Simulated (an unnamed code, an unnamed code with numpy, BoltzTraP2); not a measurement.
## AgCl: Seebeck coefficient, 300 K against p-type doping, fitted and tested on a withheld row

The database entry behind the starting cell lists a pressure of 8.6 GPa, so it need not match the best structure at ambient conditions.

System: AgCl, 2 Ag and 2 Cl in the cell, space group P2_1/m. Cell as run: a = 3.530, b = 4.011, c = 5.243 Å, angles 90.0, 100.7, 90.0°, 4 atoms. From the study “AgCl: band edges, effective masses and transport”.

Method: DFT PBEsol, scalar-relativistic, plane waves, PAW (unnamed code). Settings shared by all rows: cutoff 420 eV, Gaussian occupations. At 300 K and 1e18 cm⁻³ the holes give a Lorenz number of 2.15e-8 V²/K², against 1.86e-8 for one parabolic band: non-parabolic or further bands raise it, and so does an edge that the interpolation resolves poorly, so the value is rough. Semilocal functionals usually give gaps that are too small, and light masses that are too light along with them. Spin–orbit coupling is left out, which can shift and split bands of the heavier elements. The cell is held at the given size, where this functional leaves a pressure of 4.2 GPa; gaps, masses and elastic constants belong to that cell.

Boltzmann transport in rigid bands with a constant relaxation time, without phonon drag. Mean of the diagonal.

Computed values, one withheld:

| p-type doping (cm⁻³) | Seebeck coefficient, 300 K (μV/K) |
| --- | --- |
| 1.000e17 | 776.1 |
| 1.000e18 | 578.1 |
| 3.000e18 | 484.3 |
| 1.000e19 | ? |
| 3.000e19 | 297.4 |
| 1.000e20 | 218.0 |
| 3.000e20 | 171.2 |
| 1.000e21 | 135.2 |

Q: What Seebeck coefficient, 300 K should the row at p-type doping = 1.000e19 cm⁻³ hold? Fit a suitable law to the other rows.

**Law.** For a non-degenerate semiconductor the Seebeck coefficient moves by (k/e) ln 10 = 198 μV/K for each decade of carriers, a straight line in log10 n. Only rows with |S| over 200 μV/K (a picked bound, near the onset of degeneracy) and past any maximum of |S| are used. In symbols, S = c0 + c1 log10 n, with Seebeck coefficient, 300 K in μV/K.

**Fit.** Least squares on 5 rows: the means are 18.5908 for log10 n and 470.78 for the value; the sums about the means are Sxx = 5.66383 and Sxy = -1060.51. So c1 = Sxy/Sxx = -187.243 and c0 = 470.78 − c1 × 18.5908 = 3951.78.

| p-type doping (cm⁻³) | log10 n | computed | fit | computed − fit |
| --- | --- | --- | --- | --- |
| 1.000e17 | 17 | 776.1 | 768.65 | 7.45 |
| 1.000e18 | 18 | 578.1 | 581.41 | -3.31 |
| 3.000e18 | 18.477 | 484.3 | 492.09 | -7.79 |
| 3.000e19 | 19.477 | 297.4 | 304.85 | -7.45 |
| 1.000e20 | 20 | 218.0 | 206.92 | 11.08 |

The slope is -187 μV/K a decade, 94 % of the non-degenerate 198.

**Prediction.** At p-type doping = 1.000e19 cm⁻³, log10 n = 19, so the law predicts 394.16 μV/K. The computed value is 383.7 μV/K, 10.46 below the prediction (2.7 % of it). The row lies between fitted rows, so this is an interpolation. The miss is 1.3 times the rms residual of the fit, 7.82.

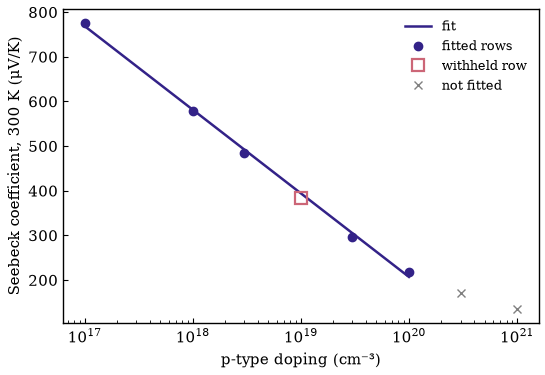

The rows, the fitted law and the withheld row.

Measured cost of this study's runs, whether or not they are used above (unnamed code, PBEsol, AgCl, 4 atoms, cutoff 420 eV), all on 2 threads of Intel Xeon Platinum 8375C at 2.90GHz (Ice Lake), shared host:

| run | k-mesh | dense mesh | wall time |
| --- | --- | --- | --- |
| SCF | 6×4×4 | – | 1.8 s |
| relaxation of atoms | 8×8×6 | – | 32 s |
| SCF, dense-mesh levels and bands, from a saved state | 8×8×6 | 12×12×8 | 15 s |
| SCF and states at listed k-points, from a saved state | 8×8×6 | – | 8.5 s |

[Hosts, paths, dates, database ids (printed as entryN), source tags and the programs' standing remarks are cut or masked in the printed files.]
